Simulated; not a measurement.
# La2Sb (I4/mmm): electron–phonon coupling and resistivity, part 2 of 4

The plan: relax La2Sb (I4/mmm), check its phonons, and, if the lattice is stable, compute its Eliashberg function and ρ(T).

DFT PBEsol, scalar-relativistic, plane waves, PAW; PAW set soft_1.

So far. Step 2 (Relaxing cell and atoms): The largest force is now 2.3e-4 eV/Å and the largest stress component 0.0070 GPa. Step 3 (Tight relaxation): The largest force is now 1.1e-4 eV/Å and the largest stress component 5.2e-4 GPa, small enough for phonons. The relaxed cell has a = 4.570, c = 18.012 Å (conventional setting).

## (4) Coupling and resistivity: q 2×2×2, k 6×6×6, scattering 8×8×8

The cheapest meshes give a first estimate and the cost of a run.

The input, input.yaml:

```yaml
crystal:
  lattice:
    - [-2.2850971615, 2.2850971615, 9.0058803028]
    - [2.2850971615, -2.2850971615, 9.0058803028]
    - [2.2850971615, 2.2850971615, -9.0058803028]
  atoms:
    - { symbol: La, position: [0.5, 0.0, 0.5] }
    - { symbol: La, position: [0.0, 0.5, 0.5] }
    - { symbol: La, position: [0.3206657666, 0.3206657666, 0.0] }
    - { symbol: La, position: [0.6793342334, 0.6793342334, 0.0] }
    - { symbol: Sb, position: [0.1374809281, 0.1374809281, 0.0] }
    - { symbol: Sb, position: [0.8625190719, 0.8625190719, 0.0] }
kpoints:
  mp_grid: { grid: [6, 6, 6] }
hamiltonian:
  xc: pbesol
  pseudopotentials: { kind: paw, paw: { folder: soft_1 }, xc_functional: pbe }
scf:
  occupations: { method: methfessel_paxton, width: 0.2 }
output:
  eigenvalues: true
phonons:
  method: dfpt
  qmesh: [2, 2, 2]
  temperatures: { t_max: 1000, t_step: 50 }
  qpath:
    path:
      - [[0.0, 0.0, 0.0], [0.0, 0.0, 0.5], [0.25, 0.25, 0.25], [0.0, 0.5, 0.0], [0.0, 0.0, 0.0], [0.5, 0.5, -0.5], [0.26609522, 0.73390478, -0.26609522]]
      - [[-0.26609522, 0.26609522, 0.26609522], [0.0, 0.0, 0.0]]
      - [[0.0, 0.0, 0.5], [-0.03219045, 0.03219045, 0.5]]
      - [[0.5, 0.5, -0.03219045], [0.5, 0.5, -0.5]]
    npoints: 10
  electrical_resistivity:
    mesh: [8, 8, 8]
    temperatures: [20.0, 50.0, 80.0, 100.0, 150.0, 200.0, 273.0, 300.0, 400.0, 500.0, 600.0, 800.0]
  superconductivity: { mesh: [8, 8, 8], eliashberg_equations: false }
  electron_occupations: "off"
```

The run is started by

```sh
> dft run input.yaml --threads 8 --pin off --max-ram 20480MiB --backend cpu --events-out ev --progress --plain --runs-dir out
```

Numbers of over 12 decimals in the logs are rounded to 6 here.

Log:

```text
Warning: phonons: the dynamical matrix that this run interpolates holds no multipole term above the dipole-dipole one, and a site of this crystal is no centre of inversion, so its interpolated transverse optical and acoustic branches and sound speeds can stay off near Gamma, and the density of states and the thermodynamics with them. What a run solves at a wave vector of phonons.qpoints, Gamma apart, where the deck admits one, is free of this, and under fd what a larger phonons.supercell samples
[...]
Crystal: 6 atoms, lattice volume = 188.103 Å³
Basis set: ecut = 420 eV, 3671 PW (Γ), exchange–correlation on 128×128×128 points (8 copies of the dense FFT grid, shifted against one another)
Bands: 45, of which v1, the nominal top of the filled ones, is band 37 counted from 1 (36 counted from 0)
Symmetry: 16 space group operations
k-points: 30 of 216
[...]
SCF iter   1: F=—  HF=-37476.519636 eV  |F-HF|=—  |Δ(HF+E_count)|=         —  Δρ=7.24e-2  dr2=1.03e2  ethr=3.10e-3  ⟨swp⟩=6.5  Hψ=12783  notcnv=0
automatic band count: the SCF goes on with 53 bands, as 45 were too few: they end inside the smearing window of the response
[...]
SCF iter   2: F=—  HF=-37470.420984 eV  |F-HF|=—  |Δ(HF+E_count)|=    6.10e0  S|Δr|=    0.00e0  Δρ=4.09e-2  dr2=3.21e1  ethr=3.10e-3  ⟨swp⟩=4.3  Hψ=3847  notcnv=0  defer=79
[...]
SCF iter  13: F=-37467.787197 eV  HF=-37467.787197 eV  |F-HF|=7.28e-12  |Δ(HF+E_count)|=  2.18e-11  S|Δr|=    0.00e0  Δρ=4.05e-8  dr2=4.09e-12  ethr=1.00e-12  ⟨swp⟩=36.6  Hψ=19385  notcnv=0
SCF 1 converged in 13 iterations: F = -37467.787197 eV  dr2 = 4.09e-12
[...]
SCF iter   8: F=-37467.787197 eV  HF=-37467.787197 eV  |F-HF|=7.28e-12  |Δ(HF+E_count)|=  7.28e-12  S|Δr|=    0.00e0  Δρ=3.34e-8  dr2=4.61e-12  ethr=1.00e-12  ⟨swp⟩=1.8  Hψ=2891  notcnv=0
SCF 2 converged in 8 iterations: F = -37467.787197 eV  dr2 = 4.61e-12
phonons: the bands overlap, so this run is a metal and interpolates without the dipole-dipole term. If the crystal is really an insulator or semiconductor, its LO-TO splitting is missing
NSCF: frozen V_eff on 30 k-points
[...]
DFPT response loops at q = (0, 0, 0) (fractional): preconditioner auto → Kerker (q_TF=auto, 2.335 Å⁻¹) (partly filled bands, converged f_vac=0.000); β = 1.00, the filter's whole step (`scf.mixing.beta` (0.50) is not read by the response loops under this deck's `scf.mixing.preconditioner`; to damp them name `kerker` or `kerker_dos`, under which they read `scf.mixing.beta`, and type it under 1.00, their step now; both keys bind the ground state too); Broyden in place of MSR1
[...]
Bands: 53, of which v1, the nominal top of the filled ones, is band 37 counted from 1 (36 counted from 0)
SCF iter   1: F=—  HF=-37476.519636 eV  |F-HF|=—  |Δ(HF+E_count)|=         —  Δρ=7.24e-2  dr2=1.03e2  ethr=3.10e-3  ⟨swp⟩=6.5  Hψ=6801  notcnv=0
[...]
SCF iter  13: F=-37467.787197 eV  HF=-37467.787197 eV  |F-HF|=7.28e-12  |Δ(HF+E_count)|=  2.18e-11  S|Δr|=    0.00e0  Δρ=4.01e-8  dr2=4.07e-12  ethr=1.00e-12  ⟨swp⟩=2.2  Hψ=4201  notcnv=0
SCF 3 converged in 13 iterations: F = -37467.787197 eV  dr2 = 4.07e-12
[...]
SCF converged after 13 iterations
Stability not checked: this state was not tested for a lower state beside it, because cold or Methfessel-Paxton smearing, or corrected tetrahedra, fill the levels in a way that the test cannot read (fill_not_monotonic; see scf.lower_state_search)
Free energy (F): -37467.787197 eV
[...]
Internal energy: -37467.774524 eV  (E = F + TS)
E sigma→0 (E₀):  -37467.784029 eV
Entropy (-TS):   -0.012673 eV (-2.112 meV/atom)
Fermi energy:    11.898277 eV
[...]
--- Band table (eV; the first three rows and the last of 30) ---
  k-point 0: bands = [... 33 lower, 10.8223, 10.8223, 10.9664, 11.1890, 11.5557, 11.8421, 12.5328, 12.5328, ... 12 higher]
  k-point 1: bands = [... 33 lower, 10.0421, 10.4428, 11.4789, 11.5071, 11.7820, 12.0690, 12.9034, 12.9113, ... 12 higher]
  k-point 2: bands = [... 33 lower, 10.1612, 11.0001, 11.4657, 11.7992, 11.8329, 12.7125, 13.1053, 13.3898, ... 12 higher]
  k-point 29: bands = [... 33 lower, 10.9444, 10.9693, 11.1579, 11.1579, 11.4217, 12.3950, 12.8969, 12.8969, ... 12 higher]
--- Phonons (Γ-DFPT): 7 representative perturbations + reference (Σ response iterations 35) ---
  ASR residual: 1.011e-5 → 0.000e0 eV/Å²; symmetrization residual: 2.095e-7 eV/Å²
  ASR residual per site (eV/Å²): 1.01e-5 1.01e-5 5.35e-6 5.35e-6 3.19e-6 3.19e-6
  Γ frequencies (cm⁻¹): 0.00 0.00 0.00 57.76 57.76 58.28 75.32 75.32 94.58 94.58 96.28 100.85 124.69 128.57 128.57 130.49 130.49 135.00
--- Phonons (arbitrary-q DFPT): 4 irreducible q on the 2×2×2 mesh ---
  q = [0.0000, 0.0000, 0.0000] (star 1, of the zone-centre solve; hermiticity 7.01e-8, symmetrization 7.40e-13): -0.00 -0.00 0.00 57.76 57.76 58.28 75.32 75.32 94.58 94.58 96.28 100.85 124.69 128.57 128.57 130.49 130.49 135.00
  q = [0.0000, 0.0000, -0.5000] (star 2, 7 solved perturbations in 432 linear systems a pass and spin channel, the states on 68 of 216 k-point pairs; hermiticity 2.21e-6, symmetrization 5.57e-7): 16.90 54.66 60.60 63.64 65.69 67.45 74.37 76.89 80.23 80.28 88.29 100.79 123.45 124.43 124.97 126.96 128.41 129.26
  q = [0.0000, -0.5000, 0.0000] (star 4, 12 solved perturbations on 68 of 216 k-point pairs; hermiticity 2.96e-6, symmetrization 1.69e-6): 35.85 53.54 61.59 68.17 76.68 82.13 84.74 87.10 94.44 94.49 98.13 101.32 104.38 114.25 116.98 122.74 129.16 130.85
[...]
sum rule: each row above includes the acoustic sum rule's correction from the zone centre's row sums; it moved no ω² by more than (0.14 cm⁻¹)²
  mesh force constants: q→R imaginary residual 7.29e-18; ASR residual 1.011e-5 → 0.000e0 eV/Å²; symmetrization residual 1.776e-15 eV/Å²
  interpolated dispersion: 94 rows × 18 modes
  density of states and harmonic sums: on the 14×14×20 q-mesh, interpolated from the force constants of a 2×2×2 supercell (no non-analytic term)
  largest difference from the sums on the solved wave vectors: F 7.79e-2 eV, S 1.10e-4 and C_V 3.22e-5 eV/K
  zero-point energy: 0.100570 eV/cell   skipped modes (ω ≤ 0): 3   left out of the sums: 4.25e-5 of the cell's modes: C_V's classical limit lies that fraction below 3 k_B per atom; for a crystal, a wire or a layer, F and S can be off by more, and a phonons.interpolated_qmesh denser along its periods is the remedy for the sampling
--- Electrical resistivity: potentials and phonons of a 2×2×2 supercell ---
  scattering by harmonic phonons alone, with no dipole-dipole term; scattering by other electrons, impurities, surfaces and spin disorder is left out, and so is spin–orbit coupling
  the resistivity is that of a variational response, whose dependence on the energy is improved iteratively
  at the Fermi level of each mesh (of a tensor a third of its trace):
           mesh   spin    states/(eV spin)  plasma energy (eV)         λ      λ_tr    ħω_log (meV)
          8×8×8                     4.8918              3.4580    1.0763    1.1987           7.633
          4×4×4                     4.3144              3.4755    0.8598    1.0400           7.327
  resistivity on the deck's mesh, µΩ·cm:
     T (K)       trace/3  mesh converged            xx            yy            zz    lowest order   relaxation time
     20.00      1.6662e0              no      1.1275e0      1.1275e0      2.7437e0        2.6931e0          1.7063e0
     50.00      1.6195e1              no      1.0619e1      1.0619e1      2.7347e1        1.9188e1          1.6440e1
     80.00      3.2629e1              no      2.1180e1      2.1180e1      5.5529e1        3.6837e1          3.3137e1
    100.00      4.3022e1              no      2.7897e1      2.7897e1      7.3273e1        4.8080e1          4.3691e1
    150.00      6.7397e1              no      4.3740e1      4.3740e1      1.1471e2        7.4918e1          6.8438e1
    200.00      9.0536e1              no      5.8910e1      5.8910e1      1.5379e2        1.0080e2          9.1919e1
    273.00      1.2333e2              no      8.0564e1      8.0564e1      2.0885e2        1.3796e2          1.2518e2
    300.00      1.3531e2              no      8.8506e1      8.8506e1      2.2893e2        1.5162e2          1.3733e2
    400.00      1.7923e2              no      1.1754e2      1.1754e2      3.0261e2        2.0211e2          1.8182e2
    500.00      2.2267e2              no      1.4598e2      1.4598e2      3.7606e2        2.5248e2          2.2577e2
    600.00      2.6566e2              no      1.7375e2      1.7375e2      4.4948e2        3.0263e2          2.6921e2
    800.00      3.4998e2              no      2.2703e2      2.2703e2      5.9588e2        4.0171e2          3.5424e2
  mean free path at 20 K (of a tensor a third of its trace): 149 nm by what each carries, 102 by the Fermi surface alone
  Hall coefficient in a weak field at 20 K (a third of the trace): 4.122e-10 m³/C (how far it moves between the two finest meshes is not known); by each state's relaxation time: 4.574e-10 m³/C; by a constant relaxation time: 6.258e-11 m³/C
[...]
the resistivity times a path that all electrons share, by the Fermi surface of the deck's mesh alone (a third of the trace): 1.749e-15 Ω·m²
  not converged in the mesh (λ; λ_tr; the resistivity at 20 K by 24.70 %; the resistivity at 50 K by 34.99 %; the resistivity at 80 K by 37.89 %; the resistivity at 100 K by 38.95 %; the resistivity at 150 K by 41.35 %; the resistivity at 200 K by 42.20 %; the resistivity at 273 K by 42.69 %; the resistivity at 300 K by 42.59 %; the resistivity at 400 K by 42.44 %; the resistivity at 500 K by 42.00 %; the resistivity [...]
  vibrations of 8 cells: unjudged by the run; compare a larger repeat
  the changes of the potential over all sites missed a rigid shift's by 0.00 % (the site terms' by 0.02 %)
  between the force constants' wavevectors the phonons are obtained by Fourier interpolation alone: phonons.electron_occupations is off
--- Superconductivity: potentials and phonons of a 2×2×2 supercell ---
  pairing by harmonic phonons, in the closed forms alone; spin fluctuations are left out, and so is spin–orbit coupling
           mesh         λ    ħω_log (meV)  μ* declared at (meV)
          8×8×8    1.0763           7.633                8.814
          4×4×4    0.8598           7.327                8.769
  λ by the species' shares of the modes' patterns: La 0.8668, Sb 0.2095
  transition temperature on the deck's mesh (K), isotropic and anisotropic, restricted to the Fermi surface (FSR) and over the full bandwidth (FBW), and the last with the density of states resolved in a narrower window:
        μ*   McMillan   Allen–Dynes      iso. FSR      iso. FBW    aniso. FSR    aniso. FBW  narrow window
      0.08      7.474         8.057             -             -             -             -              -
      0.10      6.872         7.360             -             -             -             -              -
      0.12      6.278         6.686             -             -             -             -              -
      0.13      5.985         6.358             -             -             -             -              -
      0.14      5.695         6.035             -             -             -             -              -
      0.16      5.125         5.407             -             -             -             -              -
      0.20      4.033         4.225             -             -             -             -              -
  not judged without the Eliashberg equations: between neighbouring meshes, the two finest first, λ moves by 20.11 %
  vibrations of 8 cells: unjudged by the run; compare a larger repeat
[...]
```

Run time: 18 min. Hardware: 8 threads of Arm Neoverse V1, shared host; peak memory 3.1 GiB.

In the SCF lines HF is the Harris–Foulkes energy and dr2 the Hartree energy of the density residual, in eV; the loop may stop once dr2 is under the threshold and the program's other checks hold. Hψ counts applications of the Hamiltonian.

This step gave:

```yaml
zero_point_energy: 0.1006 eV/cell
share_of_imaginary_modes_in_the_plain_interpolation_between_solved_wavevectors: 0
highest_frequency_solved_or_plainly_interpolated: 135 cm⁻¹
debye_temperature_second_moment: 176 K
resistivity_at_300_k: 135.3 μΩ cm, mean of the axes
coupling_constant_lambda: 1.076
density_of_states_at_the_fermi_level: 4.892 states/eV a spin and cell
log_mean_phonon_energy_omega_log: 7.633 meV
transport_coupling_constant_lambda_tr: 1.342, 1.342, 0.9123 (xx, yy, zz)
drude_plasma_energy: 3.977, 3.977, 2.061 eV (xx, yy, zz)
resistivity_times_mean_free_path: 11.03, 11.03, 30.4 × 10⁻¹⁶ Ω m² (xx, yy, zz)
second_moment_phonon_energy_omega: 8.814 meV
```

The Eliashberg function α²F has structure finer than the step of the table below, so its rows give means over 1 meV, whole bins alone (the curve runs from 0.065 to 16.7 meV). Peaks (meV: height): α²F 5.2: 0.542, 6.7: 0.894, 7.8: 0.732, 8.3: 0.763, 9.6: 1.20, 11.4: 0.637, 16.0: 0.596; α²F tr 5.2: 0.608, 6.7: 1.05, 7.8: 0.715, 8.3: 0.756, 9.6: 1.41, 11.4: 0.667, 16.0: 0.614.

Eliashberg function α²F against phonon energy; means over each step:

| phonon energy (meV) | α²F | α²F tr |
| --- | --- | --- |
| 1 | 7.1e-5 | 3.2e-5 |
| 2 | 0.00505 | 0.00513 |
| 3 | 0.0602 | 0.0745 |
| 4 | 0.112 | 0.134 |
| 5 | 0.328 | 0.372 |
| 6 | 0.217 | 0.260 |
| 7 | 0.574 | 0.661 |
| 8 | 0.655 | 0.652 |
| 9 | 0.391 | 0.427 |
| 10 | 0.702 | 0.785 |
| 11 | 0.400 | 0.436 |
| 12 | 0.387 | 0.433 |
| 13 | 0.0403 | 0.0409 |
| 14 | 0.0848 | 0.105 |
| 15 | 0.160 | 0.175 |
| 16 | 0.316 | 0.336 |

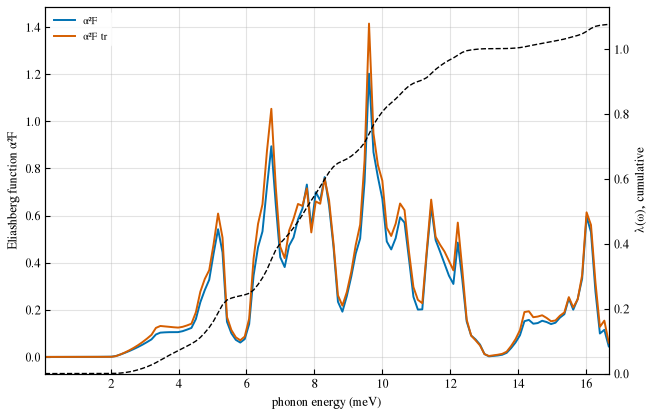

Eliashberg function α²F, plotted against phonon energy. The dashed line is the running λ.

Resistivity, by row:

| T (K) | ρ_xx (μΩ cm) | ρ_yy | ρ_zz | ρ by Ziman's lowest order, mean | ρ by relaxation times, mean | within 2 % of the coarser mesh |
| --- | --- | --- | --- | --- | --- | --- |
| 20 | 1.128 | 1.128 | 2.744 | 2.693 | 1.706 | no |
| 50 | 10.62 | 10.62 | 27.35 | 19.19 | 16.44 | no |
| 80 | 21.18 | 21.18 | 55.53 | 36.84 | 33.14 | no |
| 100 | 27.9 | 27.9 | 73.27 | 48.08 | 43.69 | no |
| 150 | 43.74 | 43.74 | 114.7 | 74.92 | 68.44 | no |
| 200 | 58.91 | 58.91 | 153.8 | 100.8 | 91.92 | no |
| 273 | 80.56 | 80.56 | 208.9 | 138 | 125.2 | no |
| 300 | 88.51 | 88.51 | 228.9 | 151.6 | 137.3 | no |
| 400 | 117.5 | 117.5 | 302.6 | 202.1 | 181.8 | no |
| 500 | 146 | 146 | 376.1 | 252.5 | 225.8 | no |
| 600 | 173.7 | 173.7 | 449.5 | 302.6 | 269.2 | no |
| 800 | 227 | 227 | 595.9 | 401.7 | 354.2 | no |

By its own test the run is not converged in the mesh. λ = 1.08 and 135 μΩ cm at 300 K. The run's own test puts 43 % between its two finest meshes on the component of the resistivity at 300 K that moves most, so it is not converged. By the run's own test λ moves by 20 % between its two finest scattering meshes.

(Part 2 of 4 ends here.)

[Logs are printed without paths, hosts, clocks, repeated set-up lines and the standing remarks that a program may print on its own settings, such as how far it seeks lower states.]

[Hosts, paths, dates, database ids (printed as entryN), source tags and the programs' standing remarks are cut or masked in the printed files.]
